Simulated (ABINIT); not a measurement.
# Excitons of Cs2InAgCl6 (Fm-3m): kernels and approximations

Aim: the absorption spectrum of Cs2InAgCl6 (Fm-3m) with electron-hole interaction, and what each part of the kernel does.

Program: ABINIT 10.8.3. Level of theory: PBEsol and many-body steps on it, plane waves. Results are calculated unless marked as measured.

## Step 1: The structure

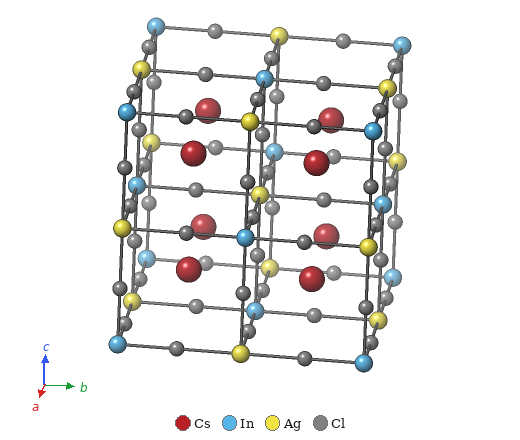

The cell as given, slightly off an axis (caesium red, indium blue, silver yellow, chlorine grey). This picture shows the conventional cell, with its axes. Some periodic images of atoms are drawn too.

The cell and positions come from the Crystallography Open Database and are kept as given unless a step says otherwise. Spin-orbit coupling is left out unless a step names it.

## Step 2: Empty states on the mesh, 2×2×2 mesh, 208 bands

This step: ABINIT 10.8.3; DFT, PBEsol, plane waves, norm-conserving pseudopotentials.

The sums over transitions need many empty states on a uniform mesh; this step solves for them.

Input file run.abi:

```
acell 3*1.0 Angstrom
rprim 
  0.000000000000 5.234500000000 5.234500000000
  5.234500000000 0.000000000000 5.234500000000
  5.234500000000 5.234500000000 0.000000000000
ntypat 4
znucl 55 49 47 17
natom 10
typat 1 1 2 3 4 4 4 4 4 4
xred 
  0.250000000000 0.250000000000 0.250000000000
  0.750000000000 0.750000000000 0.750000000000
  0.000000000000 0.000000000000 0.000000000000
  0.500000000000 0.500000000000 0.500000000000
  0.760210000000 0.239790000000 0.239790000000
  0.239790000000 0.760210000000 0.239790000000
  0.239790000000 0.760210000000 0.760210000000
  0.760210000000 0.239790000000 0.760210000000
  0.239790000000 0.239790000000 0.760210000000
  0.760210000000 0.760210000000 0.239790000000
pp_dirpath "pseudos"
pseudos "Cs.upf, In.upf, Ag.upf, Cl.upf"
ecut 39
ngkpt 2 2 2
nshiftk 1
shiftk 0 0 0
kptopt 1
chksymbreak 0
iscf -2
irdden 1
istwfk *1
nband 208
nbdbuf 18
tolwfr 1e-09
nstep 60
prtvol 0
indata_prefix "in"
outdata_prefix "out"
tmpdata_prefix "tmp"
```

Started as:

```console
> OMP_NUM_THREADS=1 mpirun -n 3 abinit run.abi > log
```

Numbers of over 12 decimals in the logs are rounded to 6 here.

Output:

```text
.Version 10.8.3 of ABINIT. v10.8.2 released Aug 2026.

 Symmetries : space group Fm -3 m (#225); Bravais cF (face-center cubic)
[... echo of the input left out ...]
== DATASET  1 ==================================================================
-   mpi_nproc: 3, omp_nthreads: 1 (-1 if OMP is not activated)

--- !DatasetInfo
iteration_state: {dtset: 1, }
dimensions: {natom: 10, nkpt: 3, mband: 208, nsppol: 1, nspinor: 1, nspden: 1, mpw: 22556, }
cutoff_energies: {ecut:  39.0, pawecutdg:  -1.0, }
[...]
1.20365    1.20365    1.20365    1.20520    1.20520    1.20520    1.21019    1.25172
   1.25172    1.25172    1.26205    1.26205    1.27751    1.27752    1.29147    1.31016
 prteigrs : prtvol=0 or 1, do not print more k-points.

== END DATASET(S) ==============================================================
================================================================================

 -outvars: echo values of variables after computation  --------
            nband         208
             nkpt           3
          spgroup         225
 [... the other variables as echoed above ...]

 Calculation completed.
```

The job ended after 5.4 min (3 MPI ranks of Arm Neoverse V1, shared host; peak memory 0.65 GiB; 16 min of CPU time).

This step gave:

```
gap                                                           : 1.045 eV
k of the valence top                                          : 0, 0, 0
k of the conduction bottom                                    : 0, 0, 0
least direct gap                                              : 1.045 eV
k points computed                                             : 3
lowest point of the top converged band, above the valence top : 30.51 eV
```

On this mesh the gap is 1.045 eV.

The density comes from a self-consistent run that is not shown.

## Step 3: Screening, 2×2×2 mesh, 190 bands, screening to 98 eV

The RPA dielectric matrix is built and inverted for each q.

This step: RPA screening on PBEsol, plane waves, norm-conserving pseudopotentials.

run.abi: that of step 2 with these lines changed.

```diff
@@ -28,10 +28,11 @@
 chksymbreak 0
-iscf -2
-irdden 1
 istwfk *1
-nband 208
-nbdbuf 18
-tolwfr 1e-09
-nstep 60
-prtvol 0
+occopt 1
+irdwfk 1
+optdriver 3
+nband 190
+ecuteps 3.6
+inclvkb 2
+awtr 1
+symchi 1
 indata_prefix "in"
```

Started as:

```console
> OMP_NUM_THREADS=1 mpirun -n 4 abinit run.abi > log
```

Output:

```text
.Version 10.8.3 of ABINIT. v10.8.2 released Aug 2026.

 Symmetries : space group Fm -3 m (#225); Bravais cF (face-center cubic)
[... echo of the input left out ...]
== DATASET  1 ==================================================================
-   mpi_nproc: 4, omp_nthreads: 1 (-1 if OMP is not activated)

--- !DatasetInfo
iteration_state: {dtset: 1, }
dimensions: {natom: 10, nkpt: 3, mband: 190, nsppol: 1, nspinor: 1, nspden: 1, mpw: 22556, }
cutoff_energies: {ecut:  39.0, pawecutdg:  -1.0, }
[...]
--------------------------------------------------------------------------------
[... chi0 elements left out ...]
 For q-point:  0.000010 0.000020 0.000030
  dielectric constant =   4.0393
  dielectric constant without local fields =   4.5483

  Average fulfillment of the sum rule on Im[epsilon] for q-point    1 :     45.63  [%]
[... wings left out ...]
  q-point number  2        q = ( 0.500000, 0.000000, 0.000000) [r.l.u.]
--------------------------------------------------------------------------------
[... chi0 elements left out ...]
  Average fulfillment of the sum rule on Im[epsilon] for q-point    2 :     50.73  [%]

 [... 1 further q-points ...]
```

Run time: 4.5 min. Hardware: 4 MPI ranks; peak memory 5.2 GiB; 18 min of CPU time.

This step gave:

| Quantity | Value |
| --- | --- |
| ε∞ with local fields, on this mesh, along the program's q direction | 4.039 |
| the same without local fields | 4.548 |
| plasma frequency | 21.92 eV |
| plane waves in the screening matrix | 609 |

Local fields lower ε∞ by 11 %. On a Γ-centred mesh this coarse the value itself is usually too large, while a short band sum pulls it down.

## Step 4: Self-energy, 2×2×2 mesh, 190 bands, screening to 98 eV

The self-energy is evaluated for the states that the input lists, and the levels follow from it, in one-shot runs by the linearised quasiparticle equation.

This step: G0W0 on PBEsol, plane waves, norm-conserving pseudopotentials.

run.abi: that of step 3 with these lines changed.

```diff
@@ -31,8 +31,15 @@
 irdwfk 1
-optdriver 3
+optdriver 4
 nband 190
+gwcalctyp 0
+ecutsigx 39
+symsigma 1
+nkptgw 1
+kptgw 
+  0.0000000000 0.0000000000 0.0000000000
+bdgw 
+  49 52
 ecuteps 3.6
-inclvkb 2
-awtr 1
-symchi 1
+irdscr 1
+ppmodel 1
 indata_prefix "in"
```

Output:

```text
.Version 10.8.3 of ABINIT. v10.8.2 released Aug 2026.

 Symmetries : space group Fm -3 m (#225); Bravais cF (face-center cubic)
[... echo of the input left out ...]
== DATASET  1 ==================================================================
-   mpi_nproc: 4, omp_nthreads: 1 (-1 if OMP is not activated)

--- !DatasetInfo
iteration_state: {dtset: 1, }
dimensions: {natom: 10, nkpt: 3, mband: 190, nsppol: 1, nspinor: 1, nspden: 1, mpw: 22556, }
cutoff_energies: {ecut:  39.0, pawecutdg:  -1.0, }
[...]
50   2.083 -20.268 -24.588   3.772   0.790  -0.266 -20.700  -0.433   1.651
       51   3.128 -12.732  -8.349  -2.411   0.830  -0.204 -11.094   1.637   4.766
       52   7.166  -7.707  -3.464  -2.986   0.858  -0.165  -6.628   1.079   8.244

== END DATASET(S) ==============================================================
================================================================================

 -outvars: echo values of variables after computation  --------
           etotal      0.0000000000E+00
            nband         190
             nkpt           3
          spgroup         225
 [... the other variables as echoed above ...]

 Calculation completed.
```

Run time: 20 s. Hardware: 4 MPI ranks; peak memory 2.7 GiB.

Numbers from this step:

```yaml
g0w0_gap_on_the_points_computed: 3.115 eV
starting_gap_on_the_mesh: 1.045 eV
k_of_the_valence_top: 0, 0, 0
k_of_the_conduction_bottom: 0, 0, 0
least_direct_g0w0_gap_on_the_computed_points: 3.115 eV
```

The gap on the mesh goes from 1.04 eV to 3.12 eV, a correction of +2.07 eV.

The gap opens by 2.070 eV; the next steps shift the empty bands rigidly by 2.070 eV.

## Step 5: Excitons

Optical absorption needs the electron-hole interaction, solved here in a basis of vertical transitions on the mesh.

This step: Bethe-Salpeter equation on PBEsol with a scissors shift, plane waves, norm-conserving pseudopotentials.

run.abi: that of step 4 with these lines changed.

```diff
@@ -31,15 +31,17 @@
 irdwfk 1
-optdriver 4
-nband 190
-gwcalctyp 0
-ecutsigx 39
-symsigma 1
-nkptgw 1
-kptgw 
-  0.0000000000 0.0000000000 0.0000000000
-bdgw 
-  49 52
+optdriver 99
+bs_calctype 1
+mbpt_sciss 2.070 eV
+bs_loband 29
+nband 57
+bs_exchange_term 1
+bs_coulomb_term 11
+bs_coupling 0
+bs_algorithm 1
+bs_freq_mesh 0 9 0.05 eV
+zcut 0.15 eV
 ecuteps 3.6
+ecutwfn 19.5
+inclvkb 2
 irdscr 1
-ppmodel 1
 indata_prefix "in"
```

Output:

```text
.Version 10.8.3 of ABINIT. v10.8.2 released Aug 2026.

 Symmetries : space group Fm -3 m (#225); Bravais cF (face-center cubic)
[... echo of the input left out ...]
== DATASET  1 ==================================================================
-   mpi_nproc: 4, omp_nthreads: 1 (-1 if OMP is not activated)

--- !DatasetInfo
iteration_state: {dtset: 1, }
dimensions: {natom: 10, nkpt: 3, mband: 57, nsppol: 1, nspinor: 1, nspden: 1, mpw: 7992, }
cutoff_energies: {ecut:  19.5, pawecutdg:  -1.0, }
electrons: {nelect:   1.00000000E+02, charge:   0.00000000E+00, occopt:   1.00000000E+00, tsmear:   1.00000000E-02, }

 Exciton: Calculation of dielectric properties by solving the Bethe-Salpeter equation
 in frequency domain and reciprocal space on a transitions basis set.
 Based on a program developed by L. Reining, V. Olevano, F. Sottile,
 S. Albrecht, and G. Onida. Incorporated in ABINIT by M. Giantomassi.

.Using double precision arithmetic ; gwpc =  8

[... cell and pseudopotentials left out ...]
--------------------------------------------------------------------------------

 ==== K-mesh for the wavefunctions ====
 Number of points in the irreducible wedge :     3
[... list of points left out ...]
 Together with 48 symmetry operations and time-reversal symmetry
 yields     8 points in the full Brillouin Zone.

 ==== Q-mesh for the screening function ====
 Number of points in the irreducible wedge :     3
[... list of points left out ...]
 Together with 48 symmetry operations and time-reversal symmetry
 yields     8 points in the full Brillouin Zone.

 vcoul_init : cutoff-mode = AUXILIARY_FUNCTION
 q-points for optical limit:   1
     1)      0.000010    0.000020    0.000030
 setmesh: FFT mesh size selected  =    40x   40x   40
          total number of points  =        64000

 ==== Fundamental parameters for the solution of the Bethe-Salpeter equation: ====
 Algorithm: Direct diagonalization.
 Dimension of the v, W matrices,  npweps  = 609
 Cutoff for the wavefunctions,    npwwfn  = 7823
 Number of k-points in the IBZ,   nkibz   = 3
 Highest empty band included,     nband   = 57
 === Spin UP ===
 Number of resonant transitions          1232
 Lowest occupied state                   29
 Highest occupied state                  50
 Lowest unoccupied state                 51
 Highest unoccupied state                57
 Minimum frequency [eV]           Emin    =   0.00
 Maximum frequency [eV]           Emax    =   9.00
 Frequency step [eV]              dE      =   0.05
 Lorentzian broadening [eV]       eta     =   0.15
 RPA L0 with KS energies and KS wavefunctions
 Scissors operator energy [eV] =          2.07
 Local fields effects (v term) included
 Excitonic effects (W term) included
 Full W_GG' included
 W is read from an external SCR file
 Resonant-only calculation (Hermitian case)

 Calculating epsilon_Macro(q-->0,w), along the following directions:
 q = (  1.817873  0.000000  0.000000) [r.l.u.]
 q = (  0.000000  1.817873  0.000000) [r.l.u.]
 q = (  0.000000  0.000000  1.817873) [r.l.u.]
 q = (  0.000000  1.574324  1.574324) [r.l.u.]
 q = (  1.574324  0.000000  1.574324) [r.l.u.]
 q = (  1.574324  1.574324  0.000000) [r.l.u.]
 Number of electrons calculated from density =   99.9396; Expected =  100.0000
 average of density, n =  0.051628
 r_s =    1.6660
 omega_plasma =   21.9179 [eV]

. Writing resonant excitonic Hamiltonian on file out_BSR; file size=   0.01 [Gb].
 Direct diagonalization of the resonant excitonic Hamiltonian, Matrix size= 1232
. Using LAPACK sequential version.
 Excitonic eigenvalues in eV up to n=   32
   2.35819   2.36051   3.34782   3.34861   3.34918   3.69020   3.69092   3.69095
   3.81586   3.81592   3.81647   3.97873   3.97946   3.98039   4.76268   4.76782
   4.76823   4.79554   4.82944   4.87441   4.87444   4.87711   4.96374   4.98822
   4.98826   5.03182   5.03250   5.03268   5.19115   5.19207   5.19350   5.33908

 First excitonic eigenvalue=    2.36 [eV]
 Last  excitonic eigenvalue=   12.57 [eV]

 GW  direct gap       3.11  0.00 [eV]
 EXC direct gap       2.36  0.00 [eV]
 EXC binding energy   0.76  0.00 [eV]

 Excitonic eigenvalues up to the GW energy gap [eV]
  1 (  2.36  0.00)
  2 (  2.36  0.00)

 Macroscopic dielectric function:
 omega [eV] <KS_RPA_nlf>  <GW_RPA_nlf>  <BSE>
   0.0000   3.1707   0.0000   2.4779   0.0000   2.7584   0.0000
   0.0500   3.1711   0.0023   2.4780   0.0005   2.7586   0.0009
   0.1000   3.1722   0.0045   2.4783   0.0011   2.7590   0.0019
   0.1500   3.1741   0.0068   2.4787   0.0016   2.7598   0.0028
   0.2000   3.1768   0.0092   2.4794   0.0021   2.7609   0.0038
   0.2500   3.1802   0.0115   2.4801   0.0027   2.7623   0.0047
   0.3000   3.1844   0.0139   2.4811   0.0032   2.7641   0.0057
   0.3500   3.1893   0.0164   2.4823   0.0037   2.7661   0.0067
   0.4000   3.1951   0.0189   2.4836   0.0043   2.7685   0.0076
   0.4500   3.2018   0.0215   2.4851   0.0048   2.7712   0.0086

 Writing KS-RPA macroscopic dielectric function without local fields to file: out_RPA_NLF_MDF
 Writing GW-RPA macroscopic dielectric function without local fields to file: out_GW_NLF_MDF
 Writing EXC Macroscopic dielectric function to file: out_EXC_MDF

== END DATASET(S) ==============================================================
================================================================================

 -outvars: echo values of variables after computation  --------
           etotal      0.0000000000E+00
            nband          57
             nkpt           3
          spgroup         225
 [... the other variables as echoed above ...]

 Calculation completed.
```

Wall time 4 min (4 MPI ranks); peak memory 1.4 GiB; 16 min of CPU time.

Numbers from this step:

| Property | Result |
| --- | --- |
| direct gap of the transition levels | 3.115 eV |
| transitions in the window | 1232 |
| first strong exciton (over a fiftieth of the strongest listed) | 3.690 eV |
| lowest state | 2.358 eV |
| binding of the lowest state below the direct gap | 0.7568 eV |
| Coulomb term of one mesh cell | 0.7676 eV |

The binding is 0.99 times the screened Coulomb term of one mesh cell (0.77 eV), so it is not shown settled.

The lowest state lies at 2.358 eV, 0.757 eV under the direct gap.

Lines within 3 meV are set at the lowest of them, and the highest group, which the list may cut short, is left out; lines within 3 meV are set at the lowest of them, and the highest group, which the list may cut short, is left out. Lines of the exciton spectrum (strongest = 100):

```
position (eV)  lines merged  oscillator strength, relative
        2.358             2                            0.0
        3.348             3                            0.1
        3.690             3                            100
        3.816             3                            0.2
        3.979             3                            0.0
```

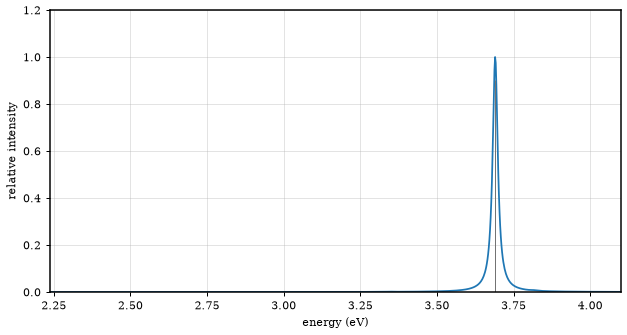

The exciton spectrum, broadened with Lorentzians of width 0.020 eV; bars mark the lines.

The ε₂ has structure finer than the step of the table below, so its rows give means over 0.5 eV, whole bins alone (the curve runs from 0 to 9 eV). Peaks (eV: height): BSE 3.70: 4.37, 4.75: 6.89, 6.15: 4.79, 7.45: 3.86; no electron-hole interaction 4.35: 3.02, 5.55: 6.58, 6.95: 3.24, 8.45: 4.27; Kohn-Sham, no shift 2.30: 3.05, 3.45: 6.42, 4.90: 3.22, 6.35: 4.28, 7.80: 3.84, 8.75: 2.94.

Mean over the three Cartesian directions of q; broadening 0.15 eV; transition window only. Limits: finite bands, cutoff and mesh; d shell near the gap, gap tends to lie low; no spin-orbit coupling; coarse k mesh; exciton not shown settled in the k mesh. Table of ε₂ by photon energy; means over each step:

```
photon energy (eV)      BSE  no electron-hole interaction  Kohn-Sham, no shift
               0.5  0.00972                       0.00540               0.0246
               1.0   0.0210                        0.0114               0.0613
               1.5   0.0363                        0.0186                0.155
               2.0   0.0612                        0.0285                0.962
               2.5    0.113                        0.0437                 1.55
               3.0    0.288                        0.0720                0.953
               3.5     2.17                         0.147                 4.12
               4.0     1.52                         0.679                 1.06
               4.5     2.64                          1.80                 1.72
               5.0     3.07                         0.796                 2.93
               5.5     1.41                          4.09                 1.45
               6.0     3.25                          1.20                 2.87
               6.5     2.21                          1.51                 3.01
               7.0     1.66                          2.96                 2.45
               7.5     3.27                          1.51                 2.32
               8.0     2.03                          2.72                 2.65
               8.5     2.13                          3.13                 1.89
```

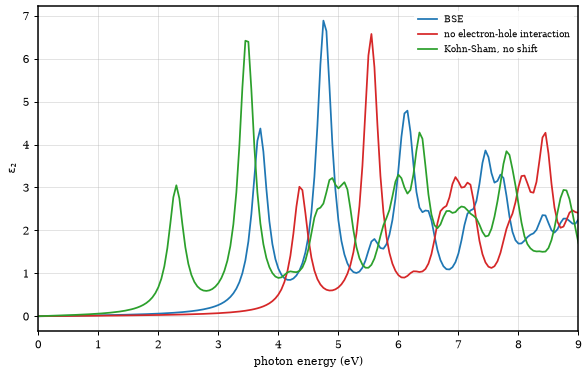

ε₂ against photon energy.

[end of part 1 of 2]

[Paths, hosts, dates, memory and timing lines, banners, echoed tables and standing remarks are left out of the program output.]

[Logs are printed without paths, hosts, clocks, repeated set-up lines and the standing remarks that a program may print on its own settings, such as how far it seeks lower states.]

[Runs of the session that timed out or met a known fault of the program may be left out.]

[Hosts, paths, dates, database ids (printed as entryN), source tags and the programs' standing remarks are cut or masked in the printed files.]

[G0W0 gaps are taken among the corrected bands and points alone; a level outside them can change the order at an edge.]

[Where the unnamed code stands beside ABINIT at settings called matched, ABINIT's density can come from a denser mesh and the files from another edition; pairs whose starting gaps differed by over 0.03 eV were left out, so agreement reads better than it is.]
